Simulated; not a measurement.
## Run report: CH9FOSi, geometry relaxation (part 1 of 2)

The run: geometry relaxation of CH9FOSi. Method and program: RKS PBE0-D4/def2-SVP.

The input holds or restrains some coordinates. Figures and captions count atoms from 1; the log counts them from 0 in places.

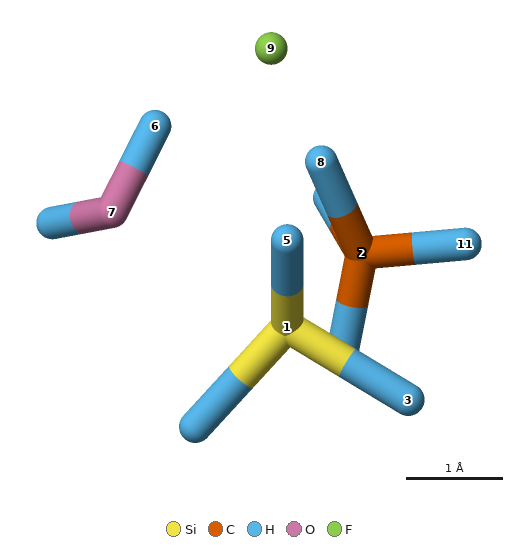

Figure 1. The input geometry (stick view, seen at a tilt; atoms are numbered from 1 in the order of the input). Bond lengths as drawn: C–H 1.09 to 1.24 Å, H–O 0.96 to 1.01 Å and H–Si 1.45 to 1.48 Å.

### Summary

```json
{"quantity": "outcome", "value": "converged under the restraints of the input"}
{"quantity": "total energy", "value": "−13807.3051 eV"}
{"quantity": "mean-field energy", "value": "−13807.1193 eV"}
{"quantity": "dispersion energy", "value": "−0.1858 eV"}
{"quantity": "SCF solution under orbital rotations", "value": "stable"}
{"quantity": "largest force (length of the vector) at the end, held atoms and coordinates included", "value": "2.519 eV/Å"}
{"quantity": "dipole moment", "value": "3.85 D"}
{"quantity": "hardware", "value": "8 threads of Arm Neoverse V2, 23 GiB of memory available, shared host"}
{"quantity": "wall time", "value": "13 s (CPU time 73 s)"}
{"quantity": "peak memory", "value": "0.22 GiB"}
```

### The input
```yaml
crystal:
  periodic: [false, false, false]
  atoms:
    - {symbol: Si, position_ang: [-0.900100, -0.551400, -0.611100]}
    - {symbol: C, position_ang: [1.245700, -0.106400, -0.525700]}
    - {symbol: H, position_ang: [-0.612200, -1.602300, -1.619400]}
    - {symbol: H, position_ang: [-1.509100, 0.501300, -1.413800]}
    - {symbol: H, position_ang: [-1.475500, -1.298900, 0.486000]}
    - {symbol: H, position_ang: [-0.625400, 0.623700, 1.620900]}
    - {symbol: O, position_ang: [-1.260000, 0.987200, 0.928900]}
    - {symbol: H, position_ang: [0.818700, -0.246600, 0.633500]}
    - {symbol: F, position_ang: [0.609800, -0.174600, 1.972800]}
    - {symbol: H, position_ang: [1.051800, 0.336200, -1.502900]}
    - {symbol: H, position_ang: [1.799900, -1.024800, -0.701500]}
    - {symbol: H, position_ang: [1.929900, 0.635100, -0.087100]}
    - {symbol: H, position_ang: [-1.073600, 1.921500, 0.819400]}
basis:
  gaussian: {orbitals: def2-SVP}
hamiltonian: {xc: pbe0, dispersion: d4}
relax: {f_tol: 0.04, max_steps: 150, escape_saddle: false, constraints: [{distance: [0, 6]}, {distance: [5, 8]}, {distance: [1, 7]}, {distance: [0, 1]}, {distance: [5, 6]}, {distance: [7, 8]}]}
```

Command:
```bash
dft run in.yaml --threads 8 --pin off --events-out ev --progress --plain --max-ram 19148MiB
```

### Log
```
Functional definition: PBE0
  name "PBE0"
  cite "Adamo & Barone, J. Chem. Phys. 110, 6158 (1999) doi:10.1063/1.478522"
  cite "Perdew, Burke & Ernzerhof, Phys. Rev. Lett. 77, 3865 (1996) doi:10.1103/PhysRevLett.77.3865"
  parent pbe
  parameter a = 0.25
  parameter kappa = 0.804
  parameter beta = 0.06672455060314922
  exchange = (1 - a)*pbe_x(kappa = kappa, mu = beta*pi^2/3) + a*exact_x
  correlation = pbe_c(beta = beta)
1115 factors; integrals over basis functions are off by at most 3.4e-4 eV
mean field evaluation 1: about -13800.1184 eV, gradient 5.9e1 eV
mean field evaluation 2: about -13795.5765 eV, gradient 7.8e1 eV
mean field evaluation 4: about -13806.5975 eV, gradient 2.9e0 eV
mean field evaluation 8: about -13806.6293 eV, gradient 4.8e-2 eV
mean field -13806.62930559 eV, -507.3842685109 hartree, gradient 7.7e-5 eV, S^2 0.000000; 0 other end points of the search recorded, 0 dependent functions left out
the calculation of the forces begins
reference -13806.62933177 eV, -507.3842694732 hartree; 23, 23 occupied and 82, 82 virtual orbitals, 1115 factors
relax step   1: F+E_penalty+E_count = -13806.80690810 eV  Δ(F+E_penalty+E_count) = +0.000e0 eV  max|allowed force component| = 4.486e-1 eV/Å  Δτ_max = 0.0000 Å  (25 SCF iters, accepted)
  distance Si 0 - O 6 held at 2.206449 Å   reaction = +3.8299e-1 eV/Å
  distance H 5 - F 8 held at 1.512229 Å   reaction = +4.2311e-1 eV/Å
  distance C 1 - H 7 held at 1.243274 Å   reaction = -8.9480e-1 eV/Å
  distance Si 0 - C 1 held at 2.193120 Å   reaction = +1.0082e0 eV/Å
  distance H 5 - O 6 held at 1.006833 Å   reaction = -1.8838e-1 eV/Å
  distance H 7 - F 8 held at 1.357405 Å   reaction = +1.3455e0 eV/Å
these checks for a lower state are left out or cut short: starts, cluster_reference, orbital_swaps, neighbouring_geometries, increment
1115 factors; integrals over basis functions are off by at most 3.4e-4 eV
mean field evaluation 16: about -13806.7261 eV, gradient 1.2e-1 eV
mean field -13806.74043114 eV, -507.3883522997 hartree, gradient 1.1e-5 eV, S^2 0.000000; 0 other end points of the search recorded, 0 dependent functions left out
[... from here on the field's lines of each further geometry are left out, up to the last ...]
relax step   2: F+E_penalty+E_count = -13806.91905660 eV  Δ(F+E_penalty+E_count) = -1.121e-1 eV  max|allowed force component| = 4.193e-1 eV/Å  Δτ_max = 0.1744 Å  (28 SCF iters, accepted)
relax step   3: F+E_penalty+E_count = -13806.95000880 eV  Δ(F+E_penalty+E_count) = -3.095e-2 eV  max|allowed force component| = 5.868e-1 eV/Å  Δτ_max = 0.1627 Å  (28 SCF iters, accepted)
relax step   4: F+E_penalty+E_count = -13806.97223230 eV  Δ(F+E_penalty+E_count) = -2.222e-2 eV  max|allowed force component| = 4.220e-1 eV/Å  Δτ_max = 0.0732 Å  (28 SCF iters, accepted)
relax step   5: F+E_penalty+E_count = -13806.99596554 eV  Δ(F+E_penalty+E_count) = -2.373e-2 eV  max|allowed force component| = 2.115e-1 eV/Å  Δτ_max = 0.1171 Å  (30 SCF iters, accepted)
relax step   6: F+E_penalty+E_count = -13807.01940478 eV  Δ(F+E_penalty+E_count) = -2.344e-2 eV  max|allowed force component| = 3.404e-1 eV/Å  Δτ_max = 0.1734 Å  (29 SCF iters, accepted)
relax step   7: F+E_penalty+E_count = -13807.05509482 eV  Δ(F+E_penalty+E_count) = -3.569e-2 eV  max|allowed force component| = 5.444e-1 eV/Å  Δτ_max = 0.1954 Å  (28 SCF iters, accepted)
relax step   8: F+E_penalty+E_count = -13807.12515329 eV  Δ(F+E_penalty+E_count) = -7.006e-2 eV  max|allowed force component| = 6.136e-1 eV/Å  Δτ_max = 0.1958 Å  (29 SCF iters, accepted)
relax step   9: F+E_penalty+E_count = -13807.25278429 eV  Δ(F+E_penalty+E_count) = -1.276e-1 eV  max|allowed force component| = 5.283e-1 eV/Å  Δτ_max = 0.1972 Å  (29 SCF iters, accepted)
relax step  10: F+E_penalty+E_count = -13807.12427168 eV  Δ(F+E_penalty+E_count) = +1.285e-1 eV  max|allowed force component| = 1.663e0 eV/Å  Δτ_max = 0.1992 Å  (30 SCF iters, rejected (line search))
relax step  11: F+E_penalty+E_count = -13807.28778614 eV  Δ(F+E_penalty+E_count) = -3.500e-2 eV  max|allowed force component| = 2.687e-1 eV/Å  Δτ_max = 0.0996 Å  (28 SCF iters, accepted)
relax step  12: F+E_penalty+E_count = -13807.28284236 eV  Δ(F+E_penalty+E_count) = +4.944e-3 eV  max|allowed force component| = 3.527e-1 eV/Å  Δτ_max = 0.1006 Å  (27 SCF iters, rejected (line search))
the calculation of the forces begins
reference -13807.11926763 eV, -507.4022742838 hartree; 23, 23 occupied and 82, 82 virtual orbitals, 1115 factors
relax step  13: F+E_penalty+E_count = -13807.30504119 eV  Δ(F+E_penalty+E_count) = -1.726e-2 eV  max|allowed force component| = 3.619e-2 eV/Å  Δτ_max = 0.0498 Å  (28 SCF iters, accepted)
```

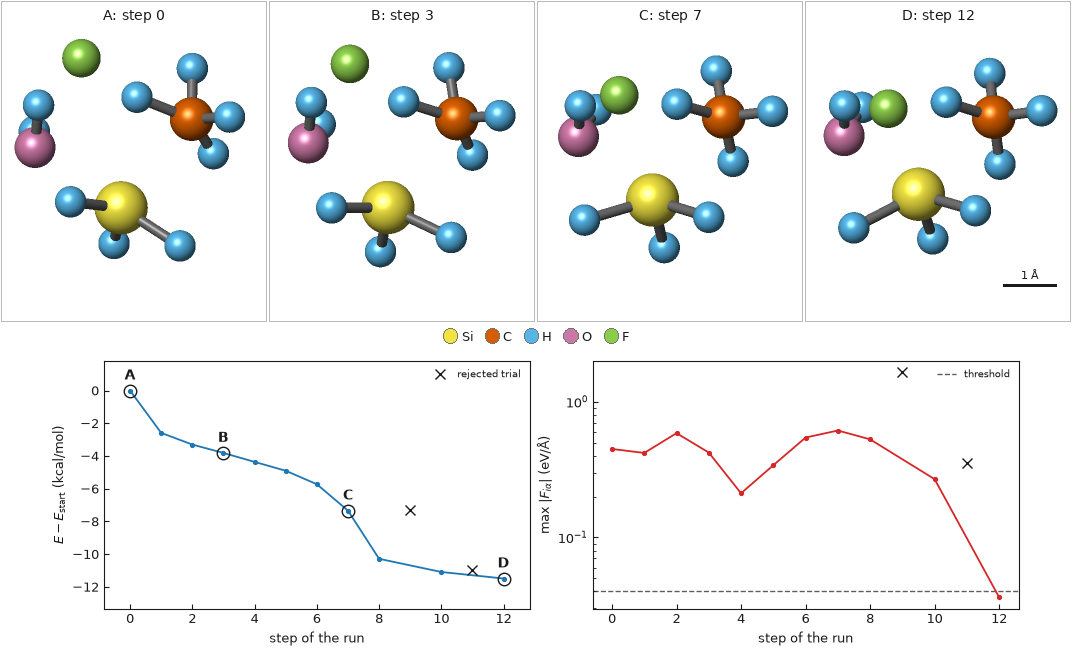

Figure 2. Frames of the restrained relaxation (ball-and-stick view, seen at a tilt) above the curves, on which the letters mark them (the first geometry is step 0 here and step 1 in the log).

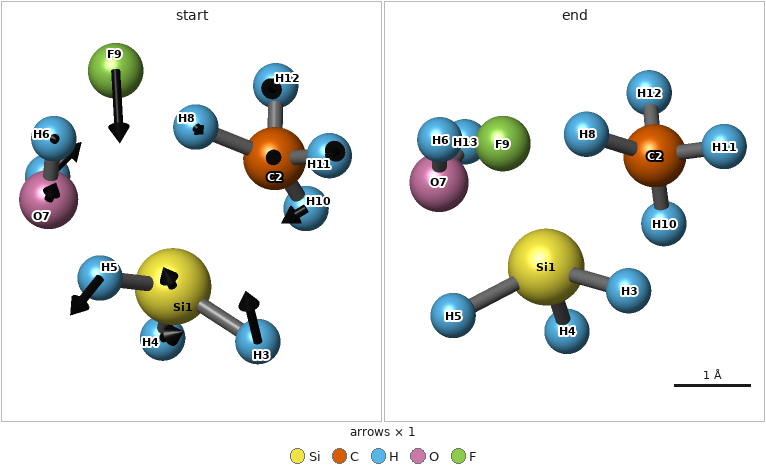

Figure 3. Before (left) and after (right) the restrained relaxation, at one scale (ball-and-stick view, seen at a tilt). The black arrows give the displacements, at true length. The energy falls by 11.5 kcal/mol in 12 geometry steps. The largest force component goes from 0.45 to 0.036 eV/Å. The line search rejected the trial steps at points 9, 11 (counted from 0) and went back. The atom that moves furthest after the best rigid fit is F9 (1.06 Å). By element the largest moves are F 1.06 Å, H 0.87 Å, Si 0.35 Å, O 0.29 Å, C 0.22 Å. Among the contacts that change: Si1–H5 1.447 → 1.497 Å, Si1–H4 1.457 → 1.499 Å, C2–H11 1.087 → 1.099 Å, Si1–H3 1.485 → 1.495 Å. Among the angles that change: H4–Si1–H5 128.7° → 101.8°, H8–C2–H12 85.3° → 101.5°, H8–C2–H10 145.1° → 128.9°. (Atoms are counted from 1 in the order of the input.)

```
  distance Si 0 - O 6 held at 2.206449 Å   reaction = +8.3804e-2 eV/Å
  distance H 5 - F 8 held at 1.512229 Å   reaction = -7.4827e-1 eV/Å
  distance C 1 - H 7 held at 1.243274 Å   reaction = +1.5026e0 eV/Å
  distance Si 0 - C 1 held at 2.193120 Å   reaction = -2.0409e0 eV/Å
  distance H 5 - O 6 held at 1.006833 Å   reaction = +4.3054e-1 eV/Å
  distance H 7 - F 8 held at 1.357405 Å   reaction = -1.0357e0 eV/Å
1115 factors; integrals over basis functions are off by at most 7.5e-4 eV
mean field -13807.11924154 eV, -507.4022733251 hartree, gradient 5.5e-6 eV, S^2 0.000000; 1 other end points of the search recorded, 0 dependent functions left out
the calculation of the forces begins
reference -13807.11926763 eV, -507.4022742838 hartree; 23, 23 occupied and 82, 82 virtual orbitals, 1115 factors
Total energy: -13807.30506728 eV, -507.4091022951 hartree
Atom 0 at    -0.805435    -0.638916    -0.274453 Å, force    -1.895124    -0.628261     0.345074 eV/Å
Atom 1 at     1.230688     0.119980    -0.571193 Å, force     1.414138     0.159075     1.014381 eV/Å
Atom 2 at    -0.243838    -1.883575    -0.884161 Å, force     0.003169     0.002784     0.016927 eV/Å
Atom 3 at    -1.267185     0.200918    -1.427391 Å, force     0.003989    -0.007195    -0.004776 eV/Å
Atom 4 at    -2.105286    -1.044495     0.348542 Å, force     0.020104    -0.011635     0.010067 eV/Å
Atom 5 at    -0.580314     0.533164     1.622692 Å, force    -0.481043     0.949327    -0.201068 eV/Å
Atom 6 at    -1.022330     1.165890     0.976167 Å, force     0.208424    -0.319934     0.236872 eV/Å
Atom 7 at     0.834512    -0.350465     0.509295 Å, force     1.092572     0.966628    -2.053699 eV/Å
Atom 8 at     0.001246    -0.852757     1.455825 Å, force    -0.367196    -1.078780     0.603415 eV/Å
Atom 9 at     0.646450     0.425396    -1.442053 Å, force     0.010450    -0.001039     0.012236 eV/Å
Atom 10 at     1.973898    -0.612808    -0.915802 Å, force    -0.006772    -0.009504     0.013125 eV/Å
Atom 11 at     1.757148     1.031186    -0.235434 Å, force    -0.002832    -0.013236     0.001937 eV/Å
Atom 12 at    -0.419654     1.906482     0.837965 Å, force     0.000121    -0.008228     0.005509 eV/Å
Dipole moment:     0.557918     0.572879    -0.057675 e Å
```

### Trajectory as extended XYZ (Å, eV, eV/Å), 13 frames, from step=1 to step=13
```
13
Properties=species:S:1:pos:R:3:forces:R:3 step=1 energy=-13806.80691
Si   -0.9001   -0.5514   -0.6111    1.2935   0.6627   0.3502
C     1.2457   -0.1064   -0.5257   -0.2411  -0.2699  -0.6894
H    -0.6122   -1.6023   -1.6194    0.3049  -0.2775  -0.2711
H    -1.5091    0.5013   -1.4138   -0.3870   0.3171  -0.3703
H    -1.4755   -1.2989    0.4860   -0.3816  -0.3253   0.4486
H    -0.6254    0.6237    1.6209    0.6483  -0.2066   0.2325
O    -1.2600    0.9872    0.9289   -0.2194  -0.3095  -0.1765
H     0.8187   -0.2466    0.6335   -0.8050   0.2191   2.1277
F     0.6098   -0.1746    1.9728   -0.1065   0.0160  -1.3891
H     1.0518    0.3362   -1.5029   -0.3531   0.1625  -0.4005
H     1.7999   -1.0248   -0.7015    0.1920  -0.3318  -0.1094
H     1.9299    0.6351   -0.0871   -0.1215   0.1081   0.3013
H    -1.0736    1.9215    0.8194    0.1765   0.2351  -0.0541
13
Properties=species:S:1:pos:R:3:forces:R:3 step=2 energy=-13806.91906
Si   -0.9250   -0.5475   -0.6046    1.1606   0.2036   0.1809
C     1.2205   -0.1019   -0.5155   -0.0988   0.3138  -0.6911
H    -0.5029   -1.5995   -1.6017   -0.0645  -0.0311   0.0403
H    -1.5995    0.4529   -1.4649   -0.1257   0.0721   0.0063
H    -1.5601   -1.3177    0.4752   -0.1962  -0.0313   0.0814
H    -0.5631    0.6279    1.6175    0.6552  -0.3498   0.3372
O    -1.1906    1.0141    0.9313   -0.1268   0.2080  -0.5511
H     0.7665   -0.2589    0.6312   -0.5525  -0.1962   1.9779
F     0.6141   -0.2493    1.9800   -0.2818   0.2246  -1.3920
H     0.9833    0.3421   -1.4961   -0.1315   0.0169  -0.0273
H     1.8501   -0.9842   -0.6953   -0.1421   0.0074   0.0287
H     1.8146    0.6943   -0.0226   -0.0685  -0.1245  -0.0452
H    -0.9079    1.9276    0.7655   -0.0276  -0.3137   0.0540
```
